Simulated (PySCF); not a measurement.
**B3LYP/def2-TZVP (core potential) run of RbNa (SMILES [Na][Rb])**

Aim: the energy change on altering one bond length of RbNa at B3LYP/def2-TZVP (core potential), from 2 runs. The job is set up through a Python script.

Program for the calculation: PySCF 2.14.0.

4 further runs of the same task are left out: 1 that didn't finish, 3 set aside as unsound or not needed.

### 1 Starting point

RbNa has 2 atoms, charge 0, and is taken as a singlet. SMILES: `[Na][Rb]`. The shape comes from GFN2-xTB, which is rough for such elements, and wasn't checked as a minimum.

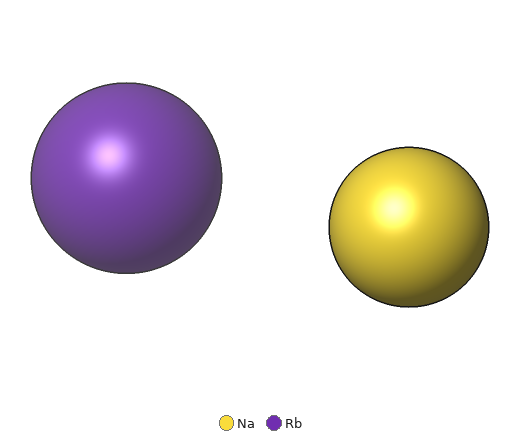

The structure, seen from a chosen angle (sodium yellow, rubidium purple).

### 2 The energy at B3LYP/def2-TZVP (core potential)

Contents of input.py:

```python
from pyscf import gto, dft

mol = gto.M(
    atom='''
Na     0.000000     0.000000     0.000000
Rb     0.000000     0.000000     3.278080
''',
    spin=0,
    charge=0,
    basis='def2-tzvp',
    verbose=4,
    ecp={'Rb': 'def2-svp'},
    max_memory=1860,
)

ks = dft.RKS(mol)
ks.xc = 'b3lyp'
ks.grids.level = 5
ks.conv_tol = 1e-10
ks.kernel()
if not ks.converged:
    ks = ks.newton().run(ks.mo_coeff, ks.mo_occ)

etot = ks.e_tot
print('Final energy', etot)
```

On the command line:

```console
$ OMP_NUM_THREADS=1 python input.py
```

Output:

```text
PySCF version 2.14.0

[INPUT] num. atoms = 2
[INPUT] num. electrons = 20
[INPUT] charge = 0
[INPUT] spin (= nelec alpha-beta = 2S) = 0
[INPUT] symmetry False subgroup None
[INPUT] Mole.unit = angstrom
[INPUT] Symbol           X                Y                Z      unit          X                Y                Z       unit  Magmom
[INPUT]  1 Na     0.000000000000   0.000000000000   0.000000000000 AA    0.000000000000   0.000000000000   0.000000000000 Bohr   0.0
[INPUT]  2 Rb     0.000000000000   0.000000000000   3.278080000000 AA    0.000000000000   0.000000000000   6.194673414414 Bohr   0.0

nuclear repulsion = 15.9814720449409
number of shells = 25
number of NR pGTOs = 96
number of NR cGTOs = 65
basis = def2-tzvp
ecp = {'Rb': 'def2-svp'}

******** <class 'pyscf.dft.rks.RKS'> ********
method = RKS
initial guess = minao
damping factor = 0
level_shift factor = 0
DIIS = <class 'pyscf.scf.diis.CDIIS'>
diis_start_cycle = 1
diis_space = 8
diis_damp = 0
SCF conv_tol = 1e-10
SCF conv_tol_grad = None
SCF max_cycles = 50
direct_scf = True
direct_scf_tol = 1e-13
XC library pyscf.dft.libxc version 7.0.0
    S. Lehtola, C. Steigemann, M. J.T. Oliveira, and M. A.L. Marques.,  SoftwareX 7, 1–5 (2018)
XC functionals = b3lyp
    P. J. Stephens, F. J. Devlin, C. F. Chabalowski, and M. J. Frisch.,  J. Phys. Chem. 98, 11623 (1994)
radial grids:
    Treutler-Ahlrichs [JCP 102, 346 (1995); DOI:10.1063/1.469408] (M4) radial grids

becke partition: Becke, JCP 88, 2547 (1988); DOI:10.1063/1.454033
pruning grids: <function nwchem_prune>
grids dens level: 5
symmetrized grids: False
atomic radii adjust function: <function treutler_atomic_radii_adjust>
small_rho_cutoff = 0
Set gradient conv threshold to 1e-05
Initial guess from minao.
tot grids = 87928
init E= -183.723527746855
  HOMO = -0.22706616176351  LUMO = -0.149424318390045  gap/eV = 2.11274
cycle= 1 E= -186.357606556164  delta_E= -2.63  |g|= 0.338  |ddm|= 2.93
  HOMO = -0.100103615741048  LUMO = -0.0357279293468649  gap/eV = 1.75175
cycle= 2 E= -186.381332501458  delta_E= -0.0237  |g|= 0.238  |ddm|= 2.42
  HOMO = -0.110479431468043  LUMO = -0.0472326305510315  gap/eV = 1.72103
cycle= 3 E= -186.407886971474  delta_E= -0.0266  |g|= 0.0365  |ddm|=    1
  HOMO = -0.117646948217292  LUMO = -0.0492417415113563  gap/eV = 1.86140
cycle= 4 E= -186.408938702211  delta_E= -0.00105  |g|= 0.0178  |ddm|= 0.345
  HOMO = -0.116457078865146  LUMO = -0.0496279227964852  gap/eV = 1.81851
cycle= 5 E= -186.409153627916  delta_E= -0.000215  |g|= 0.00264  |ddm|= 0.0812
  HOMO = -0.116948077714682  LUMO = -0.0498980283458199  gap/eV = 1.82452
cycle= 6 E= -186.409155866424  delta_E= -2.24e-06  |g|= 0.000118  |ddm|= 0.00504
  HOMO = -0.117012403439318  LUMO = -0.049944477649866  gap/eV = 1.82501
cycle= 7 E= -186.409155875704  delta_E= -9.28e-09  |g|= 5.18e-05  |ddm|= 0.0018
  HOMO = -0.117010598028301  LUMO = -0.0499475767301606  gap/eV = 1.82488
cycle= 8 E= -186.409155876587  delta_E= -8.82e-10  |g|= 1.58e-05  |ddm|= 0.000315
  HOMO = -0.11701044485212  LUMO = -0.0499467909791927  gap/eV = 1.82489
cycle= 9 E= -186.409155876875  delta_E= -2.88e-10  |g|= 9.08e-07  |ddm|= 0.000205
  HOMO = -0.117010327428893  LUMO = -0.0499467841602929  gap/eV = 1.82489
cycle= 10 E= -186.409155876876  delta_E= -9.95e-13  |g|= 1.8e-07  |ddm|= 3.13e-05
  HOMO = -0.117010355337904  LUMO = -0.0499467774980338  gap/eV = 1.82489
Extra cycle  E= -186.409155876877  delta_E= -5.12e-13  |g|= 2.15e-07  |ddm|= 2.67e-06
converged SCF energy = -186.409155876877
Final energy -186.40915587687653
```

Wall time 5.7 s (1 thread of Arm Neoverse V1, shared host); peak memory 0.3 GiB.

### 3 The distorted shape

Contents of run.py:

```python
from pyscf import gto, dft

system = gto.Mole()
system.atom = 'Na 0.000000 0.000000 -3.933720; Rb 0.000000 0.000000 3.278080'
system.ecp = {'Rb': 'def2-svp'}
system.spin = 0
system.max_memory = 1860
system.verbose = 3
system.basis = 'def2-tzvp'
system.build()

ks = dft.RKS(system)
ks.xc = 'b3lyp'
ks.grids.level = 5
ks.conv_tol = 1e-10
ks.kernel()
if not ks.converged:
    ks = ks.newton().run(ks.mo_coeff, ks.mo_occ)

energy = ks.e_tot
print(f'total energy: {energy:.8f} hartree')
```

On the command line:

```console
$ OMP_NUM_THREADS=1 python run.py
```

Output:

```text
converged SCF energy = -186.38097190184
total energy: -186.38097190 hartree
```

It took 16 s on 1 thread of Arm Neoverse V1, shared host; peak memory 0.3 GiB.

### 4 Results

Level: B3LYP/def2-TZVP (core potential).

| quantity | value |
| --- | --- |
| first shape: total energy | -186.40916 Eh |
| first shape: dipole moment | 2.82 D |
| first shape: HOMO energy | -3.18 eV |
| first shape: LUMO energy | -1.36 eV |
| first shape: HOMO–LUMO gap | 1.82 eV |
| distorted shape: total energy | -186.38097 Eh |
| distorted shape: dipole moment | 4.30 D |
| distorted shape: HOMO energy | -2.75 eV |
| distorted shape: LUMO energy | -2.19 eV |
| distorted shape: HOMO–LUMO gap | 0.56 eV |
| energy change with the Na1–Rb2 bond stretched from 3.278 to 7.212 Å | 0.767 eV |

In words: One bond (distorted shape) is far stretched, which a spin-restricted single reference describes badly; a broken-symmetry solution may lie lower. With the Na1–Rb2 bond stretched from 3.278 to 7.212 Å the energy rises by 0.77 eV (17.7 kcal/mol). The first shape isn't relaxed at this level, so the change isn't measured from a minimum. A restricted reference can't describe the breaking bond well at this length.
